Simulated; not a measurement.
## Run report: Al$_{3}$N, geometry relaxation (part 1 of 2)

Al$_{3}$N (slab, 4 atoms in the cell), computed with DFT PBE, scalar-relativistic, plane waves, PAW, PAW set soft_1, no spin polarisation.

The structure derives from an entry of the Crystallography Open Database. The input holds or restrains some coordinates.

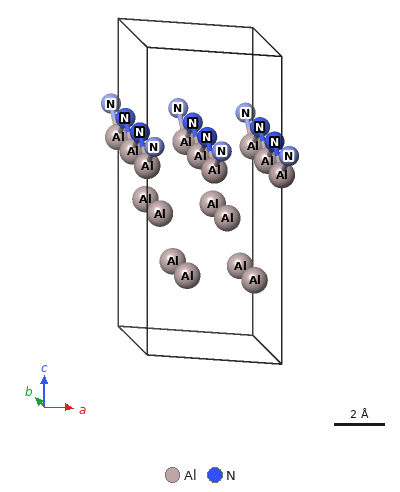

*The starting structure (ball-and-stick view of the 2 × 2 repeat of the cell, with the vacuum cut short, seen slightly off an axis; neighbours outside the cell are drawn fainter).*

## Input file
```yaml
crystal:
  lattice:
    - [2.8567582919, 0.0, 0.0]
    - [-1.428379146, 2.4740252533, 0.0]
    - [0.0, 0.0, 20.1013781961]
  atoms:
    - { symbol: Al, position: [0.6666666667, 0.3333333333, 0.1989913309] }
    - { symbol: Al, position: [0.3333333333, 0.6666666667, 0.3134471576] }
    - { symbol: Al, position: [0.0, 0.0, 0.4278999237] }
    - { symbol: "N", position: [0.0, 0.5, 0.481777945] }
basis:
  ecutwfc: 420
kpoints:
  mp_grid: { grid: [9, 9, 1] }
hamiltonian:
  xc: pbe
  pseudopotentials: { kind: paw, paw: { folder: soft_1 } }
scf:
  occupations: { method: gaussian, width: 0.1 }
output:
  forces: true
  eigenvalues: true
relax:
  adjacent_minimum: "off"
  f_tol: 0.025
  max_steps: 16
  constraints: [{ sites: [0, 1, 2] }, { sites: [3], fix: xy }]
efield:
  axis: 3
  dipole_correction: true
  ramp_width: 0.04
```

Run on 1 thread of Intel Xeon @ 2.50GHz (Skylake/Cascade Lake), 12 GiB of memory available, shared host.

Launched with:
```bash
dft run input.yaml --threads 1 --pin off --max-ram 3072MiB --backend cpu --events-out ev --progress --plain --runs-dir out
```

## What the program printed
```
Engine: dft, x86_64-unknown-linux-gnu
Pseudopotentials: kind: paw
Pseudopotential: Al, paw, valence charge 3, recommended cutoff 420 eV (normal), [file]
Pseudopotential: N, paw, valence charge 5, recommended cutoff 420 eV (normal), [file]
Functional definition: PBE
  parameter kappa = 0.804
  parameter beta = 0.06672455060314922
  exchange = pbe_x(kappa = kappa, mu = beta*pi^2/3)
  correlation = pbe_c(beta = beta)
Crystal: 4 atoms, lattice volume = 142.070 Å³
Basis set: ecut = 420 eV, 2791 PW (Γ), exchange–correlation on 40×40×270 points (8 copies of the dense FFT grid, shifted against one another)
Bands: 11, of which v1, the nominal top of the filled ones, is band 7 counted from 1 (6 counted from 0)
Symmetry: 2 space group operations
Space group: Cm (ITA 8), of the structure as read, at distance tolerance 5.2e-5 Å
k-points: 25 of 81 (time reversal used)
Non-local potential: Al, projectors of the file, l = 0: 2, l = 1: 2, l = 2: 1
Non-local potential: N, projectors of the file, l = 0: 2, l = 1: 2, l = 2: 1
PAW form: soft (Blöchl's): semilocal exchange-correlation on the pseudo side does not see the compensation charge
PAW one-centre angular grid: Al, 110 points (default); XC on 64 Gauss nodes
PAW one-centre angular grid: N, 110 points (default); XC on 64 Gauss nodes
Initial density: superposition of atomic densities (neutral atoms: chi_scale 0, normalization atom)
Initial wavefunctions: pseudopotential atomic-orbital guess
Functional: x = pbe(κ = 0.804, μ = 0.2195149727645171), c = pbe(β = 0.06672455060314922)
SCF iter   1: F=—  HF=-1998.880880 eV  |F-HF|=—  |Δ(HF+E_count)|=         —  Δρ=8.50e-2  dr2=5.34e1  ethr=3.10e-3  p=-0.000 e·Å  D=-2.11e-7 V/Å  ΔV_dip=0.00 eV  dr2_dipole=2.19e1  V_vac-E_F(+/−)=7.95/7.95 eV  ⟨swp⟩=9.1  Hψ=2538  notcnv=0
efield: sawtooth ramp at fractional position 0.8204 (placed from the atoms, in the widest stretch of the axis that holds none; the zero of the levels goes with the place), width 0.0400; the density the first Hamiltonian is built on has a dipole p = -0.000 e·Å; the dipole correction subtracts the counter field D = -2.11e-7 V/Å, which shifts the + side's vacuum level by +0.00 eV against the − side's; the planar-averaged density in the ramp window peaks in size at 2.2e-7 e/Å³
preconditioner: auto → none  [insulator: Δε(μ)=0.445 eV  Ē_g=7.650 eV  σ=0.100 eV  W_gap=1.00  n_scr=10 (ndim 8)  ℏωp=10.8 eV  f_vac=0.494  D(μ)=0.01/eV (n_scr^D=0)  ε∞_Penn≈3.0]
SCF iter   2: F=—  HF=-2439.446614 eV  |F-HF|=—  |Δ(HF+E_count)|=    4.41e2  Δρ=3.11e-1  dr2=4.03e3  ethr=3.10e-3  p=-2.934 e·Å  D=-3.74e0 V/Å  ΔV_dip=75.11 eV  dr2_dipole=3.65e3  V_vac-E_F(+/−)=65.61/-9.50 eV  ⟨swp⟩=24.3  Hψ=6159  notcnv=0  defer=65  recentre
preconditioner: auto → LDOS  [insulator: Δε(μ)=0.326 eV  Ē_g=8.568 eV  σ=0.100 eV  W_gap=0.71  n_scr=10 (ndim 8)  ℏωp=11.6 eV  f_vac=0.513  D(μ)=1.95/eV (n_scr^D=10)  ε∞_Penn≈2.8  β→1.0]
SCF iter   3: F=—  HF=-1995.071734 eV  |F-HF|=—  |Δ(HF+E_count)|=    4.44e2  Δρ=3.29e-2  dr2=2.89e0  ethr=3.10e-3  p=-0.137 e·Å  D=-1.74e-1 V/Å  ΔV_dip=3.51 eV  dr2_dipole=5.39e-1  V_vac-E_F(+/−)=10.08/6.57 eV  ⟨swp⟩=11.6  Hψ=3005  notcnv=0  defer=14
SCF iter   4: F=—  HF=-1994.884108 eV  |F-HF|=—  |Δ(HF+E_count)|=   1.88e-1  Δρ=2.55e-2  dr2=5.56e0  ethr=3.10e-3  p=-0.118 e·Å  D=-1.51e-1 V/Å  ΔV_dip=3.03 eV  dr2_dipole=1.23e0  V_vac-E_F(+/−)=9.87/6.82 eV  ⟨swp⟩=7.2  Hψ=1042  notcnv=0  defer=5
SCF iter   5: F=—  HF=-1994.724271 eV  |F-HF|=—  |Δ(HF+E_count)|=   1.60e-1  Δρ=2.23e-2  dr2=6.24e0  ethr=3.10e-3  p=-0.196 e·Å  D=-2.50e-1 V/Å  ΔV_dip=5.03 eV  dr2_dipole=1.99e0  V_vac-E_F(+/−)=8.23/3.22 eV  ⟨swp⟩=6.0  Hψ=932  notcnv=0  defer=11
SCF iter   6: F=—  HF=-1994.526984 eV  |F-HF|=—  |Δ(HF+E_count)|=   1.97e-1  Δρ=1.45e-2  dr2=2.60e0  ethr=3.10e-3  p=-0.201 e·Å  D=-2.55e-1 V/Å  ΔV_dip=5.14 eV  dr2_dipole=7.65e-1  V_vac-E_F(+/−)=8.12/2.99 eV  ⟨swp⟩=2.6  Hψ=533  notcnv=0  defer=3
SCF iter   7: F=—  HF=-1994.476295 eV  |F-HF|=—  |Δ(HF+E_count)|=   5.07e-2  Δρ=7.05e-3  dr2=7.42e-1  ethr=3.10e-3  p=-0.203 e·Å  D=-2.59e-1 V/Å  ΔV_dip=5.20 eV  dr2_dipole=3.72e-1  V_vac-E_F(+/−)=8.14/2.95 eV  ⟨swp⟩=2.2  Hψ=369  notcnv=0  defer=2
SCF iter   8: F=—  HF=-1994.463478 eV  |F-HF|=—  |Δ(HF+E_count)|=   1.28e-2  Δρ=2.15e-3  dr2=7.95e-2  ethr=3.10e-3  p=-0.200 e·Å  D=-2.55e-1 V/Å  ΔV_dip=5.12 eV  dr2_dipole=5.64e-2  V_vac-E_F(+/−)=8.07/2.96 eV  ⟨swp⟩=1.2  Hψ=439  notcnv=0  defer=3
SCF iter   9: F=—  HF=-1994.460807 eV  |F-HF|=—  |Δ(HF+E_count)|=   2.67e-3  Δρ=1.66e-3  dr2=3.40e-2  ethr=5.68e-4  p=-0.187 e·Å  D=-2.38e-1 V/Å  ΔV_dip=4.79 eV  dr2_dipole=3.04e-3  V_vac-E_F(+/−)=8.00/3.22 eV  ⟨swp⟩=1.5  Hψ=294  notcnv=0  defer=5
SCF iter  10: F=—  HF=-1994.459252 eV  |F-HF|=—  |Δ(HF+E_count)|=   1.55e-3  Δρ=1.79e-3  dr2=4.30e-2  ethr=2.43e-4  p=-0.174 e·Å  D=-2.22e-1 V/Å  ΔV_dip=4.45 eV  dr2_dipole=2.35e-2  V_vac-E_F(+/−)=8.04/3.59 eV  ⟨swp⟩=1.9  Hψ=319  notcnv=0  defer=7
SCF iter  11: F=—  HF=-1994.458621 eV  |F-HF|=—  |Δ(HF+E_count)|=   6.31e-4  Δρ=1.50e-3  dr2=3.27e-2  ethr=2.43e-4  p=-0.165 e·Å  D=-2.10e-1 V/Å  ΔV_dip=4.22 eV  dr2_dipole=1.56e-2  V_vac-E_F(+/−)=8.03/3.82 eV  ⟨swp⟩=1.7  Hψ=315  notcnv=0  defer=4
SCF iter  12: F=—  HF=-1994.458033 eV  |F-HF|=—  |Δ(HF+E_count)|=   5.88e-4  Δρ=1.70e-4  dr2=2.83e-4  ethr=2.33e-4  p=-0.158 e·Å  D=-2.02e-1 V/Å  ΔV_dip=4.05 eV  dr2_dipole=1.22e-5  V_vac-E_F(+/−)=8.02/3.97 eV  ⟨swp⟩=1.4  Hψ=298  notcnv=0  defer=3
SCF iter  13: F=—  HF=-1994.457968 eV  |F-HF|=—  |Δ(HF+E_count)|=   6.45e-5  Δρ=4.67e-5  dr2=9.36e-6  ethr=1.12e-7  p=-0.157 e·Å  D=-2.00e-1 V/Å  ΔV_dip=4.02 eV  dr2_dipole=2.38e-6  V_vac-E_F(+/−)=8.02/4.01 eV  ⟨swp⟩=14.0  Hψ=3553  notcnv=0
SCF iter  14: F=-1994.457962 eV  HF=-1994.457972 eV  |F-HF|=1.00e-5  |Δ(HF+E_count)|=   3.53e-6  Δρ=2.75e-5  dr2=7.95e-6  ethr=6.68e-8  p=-0.157 e·Å  D=-2.00e-1 V/Å  ΔV_dip=4.01 eV  dr2_dipole=3.85e-6  V_vac-E_F(+/−)=8.02/4.01 eV  ⟨swp⟩=5.9  Hψ=1485  notcnv=0
SCF 1 converged in 14 iterations: F = -1994.457962 eV  dr2 = 7.95e-6
  greatest PAW one-centre occupation: 0.837 electrons in one spin orbital (limit 2), on the N atom at site 3 (counted from 0), in its partial waves of l = 0
relax step   1: F+E_penalty+E_count = -1994.45796178 eV  Δ(F+E_penalty+E_count) = +0.000e0 eV  max|allowed force component| = 1.373e0 eV/Å  Δτ_max = 0.0000 Å  (14 SCF iters, dr2 threshold 1.56e-5 eV, accepted)
Initial density: handed on by an earlier stage of this run
Initial wavefunctions: those handed on with the density
SCF iter   1: F=—  HF=-1994.515836 eV  |F-HF|=—  |Δ(HF+E_count)|=         —  Δρ=8.36e-3  dr2=6.50e-1  ethr=3.10e-3  p=-0.157 e·Å  D=-2.00e-1 V/Å  ΔV_dip=4.01 eV  dr2_dipole=2.26e-1  V_vac-E_F(+/−)=8.09/4.08 eV  ⟨swp⟩=2.1  Hψ=754  notcnv=0  defer=3
efield: sawtooth ramp at fractional position 0.8204 (handed on by an earlier solve), width 0.0400; the density the first Hamiltonian is built on has a dipole p = -0.157 e·Å; the dipole correction subtracts the counter field D = -2.00e-1 V/Å, which shifts the + side's vacuum level by +4.01 eV against the − side's; the planar-averaged density in the ramp window peaks in size at 1.9e-6 e/Å³
preconditioner: auto → LDOS  [metal: Δε(μ)=0.012 eV  Ē_g=7.600 eV  σ=0.100 eV  W_gap=0.07  n_scr=10 (ndim 8)  ℏωp=11.7 eV  f_vac=0.519  D(μ)=3.46/eV (n_scr^D=12)  β→1.0]
SCF iter   2: F=—  HF=-1994.499310 eV  |F-HF|=—  |Δ(HF+E_count)|=   1.65e-2  Δρ=2.69e-3  dr2=2.58e-2  ethr=3.10e-3  p=-0.155 e·Å  D=-1.98e-1 V/Å  ΔV_dip=3.98 eV  dr2_dipole=5.38e-3  V_vac-E_F(+/−)=8.00/4.02 eV  ⟨swp⟩=1.3  Hψ=488  notcnv=0  defer=3
SCF iter   3: F=—  HF=-1994.499825 eV  |F-HF|=—  |Δ(HF+E_count)|=   5.15e-4  Δρ=9.96e-4  dr2=5.13e-3  ethr=1.84e-4  p=-0.157 e·Å  D=-2.00e-1 V/Å  ΔV_dip=4.02 eV  dr2_dipole=1.40e-3  V_vac-E_F(+/−)=8.05/4.03 eV  ⟨swp⟩=2.3  Hψ=433  notcnv=0  defer=3
SCF iter   4: F=—  HF=-1994.499851 eV  |F-HF|=—  |Δ(HF+E_count)|=   2.62e-5  Δρ=3.26e-4  dr2=6.09e-4  ethr=3.66e-5  p=-0.156 e·Å  D=-1.99e-1 V/Å  ΔV_dip=4.00 eV  dr2_dipole=1.63e-4  V_vac-E_F(+/−)=8.03/4.03 eV  ⟨swp⟩=1.2  Hψ=300  notcnv=0  defer=3
SCF iter   5: F=-1994.499882 eV  HF=-1994.499880 eV  |F-HF|=1.65e-6  |Δ(HF+E_count)|=   2.91e-5  Δρ=5.33e-5  dr2=4.32e-6  ethr=7.14e-7  p=-0.156 e·Å  D=-1.98e-1 V/Å  ΔV_dip=3.99 eV  dr2_dipole=1.07e-6  V_vac-E_F(+/−)=8.02/4.03 eV  ⟨swp⟩=8.3  Hψ=1844  notcnv=0
SCF 2 converged in 5 iterations: F = -1994.499882 eV  dr2 = 4.32e-6
relax step   2: F+E_penalty+E_count = -1994.49988165 eV  Δ(F+E_penalty+E_count) = -4.192e-2 eV  max|allowed force component| = 1.063e0 eV/Å  Δτ_max = 0.0343 Å  (5 SCF iters, dr2 threshold 1.00e-4 eV, accepted)
SCF iter   1: F=—  HF=-1994.658518 eV  |F-HF|=—  |Δ(HF+E_count)|=         —  Δρ=1.75e-2  dr2=2.01e0  ethr=3.10e-3  p=-0.156 e·Å  D=-1.98e-1 V/Å  ΔV_dip=3.99 eV  dr2_dipole=6.21e-1  V_vac-E_F(+/−)=8.18/4.19 eV  ⟨swp⟩=3.6  Hψ=1162  notcnv=0  defer=4
efield: sawtooth ramp at fractional position 0.8204 (handed on by an earlier solve), width 0.0400; the density the first Hamiltonian is built on has a dipole p = -0.156 e·Å; the dipole correction subtracts the counter field D = -1.98e-1 V/Å, which shifts the + side's vacuum level by +3.99 eV against the − side's; the planar-averaged density in the ramp window peaks in size at 1.1e-6 e/Å³
preconditioner: auto → LDOS  [metal: Δε(μ)=0.048 eV  Ē_g=7.833 eV  σ=0.100 eV  W_gap=0.26  n_scr=10 (ndim 8)  ℏωp=11.7 eV  f_vac=0.524  D(μ)=1.60/eV (n_scr^D=8)  β→1.0]
SCF iter   2: F=—  HF=-1994.555153 eV  |F-HF|=—  |Δ(HF+E_count)|=   1.03e-1  Δρ=6.35e-3  dr2=2.59e-1  ethr=3.10e-3  p=-0.149 e·Å  D=-1.90e-1 V/Å  ΔV_dip=3.82 eV  dr2_dipole=6.67e-2  V_vac-E_F(+/−)=7.93/4.10 eV  ⟨swp⟩=2.1  Hψ=662  notcnv=0  defer=2
SCF iter   3: F=—  HF=-1994.553423 eV  |F-HF|=—  |Δ(HF+E_count)|=   1.73e-3  Δρ=2.69e-3  dr2=6.96e-2  ethr=1.85e-3  p=-0.151 e·Å  D=-1.93e-1 V/Å  ΔV_dip=3.87 eV  dr2_dipole=2.38e-2  V_vac-E_F(+/−)=7.97/4.09 eV  ⟨swp⟩=1.6  Hψ=326  notcnv=0  defer=2
SCF iter   4: F=—  HF=-1994.552441 eV  |F-HF|=—  |Δ(HF+E_count)|=   9.82e-4  Δρ=9.41e-4  dr2=3.06e-3  ethr=4.97e-4  p=-0.152 e·Å  D=-1.93e-1 V/Å  ΔV_dip=3.88 eV  dr2_dipole=6.97e-4  V_vac-E_F(+/−)=7.97/4.08 eV  ⟨swp⟩=1.3  Hψ=367  notcnv=0  defer=2
SCF iter   5: F=—  HF=-1994.552132 eV  |F-HF|=—  |Δ(HF+E_count)|=   3.09e-4  Δρ=2.18e-4  dr2=1.59e-4  ethr=2.19e-5  p=-0.151 e·Å  D=-1.92e-1 V/Å  ΔV_dip=3.87 eV  dr2_dipole=5.14e-5  V_vac-E_F(+/−)=7.95/4.08 eV  ⟨swp⟩=1.9  Hψ=355  notcnv=0  defer=2
SCF iter   6: F=-1994.552115 eV  HF=-1994.552135 eV  |F-HF|=1.98e-5  |Δ(HF+E_count)|=   2.95e-6  Δρ=5.41e-5  dr2=1.72e-5  ethr=5.05e-7  p=-0.150 e·Å  D=-1.92e-1 V/Å  ΔV_dip=3.85 eV  dr2_dipole=7.98e-6  V_vac-E_F(+/−)=7.93/4.08 eV  ⟨swp⟩=7.6  Hψ=1906  notcnv=0
SCF 3 converged in 6 iterations: F = -1994.552115 eV  dr2 = 1.72e-5
relax step   3: F+E_penalty+E_count = -1994.55211540 eV  Δ(F+E_penalty+E_count) = -5.223e-2 eV  max|allowed force component| = 1.536e-1 eV/Å  Δτ_max = 0.1084 Å  (6 SCF iters, dr2 threshold 7.07e-5 eV, accepted)
```
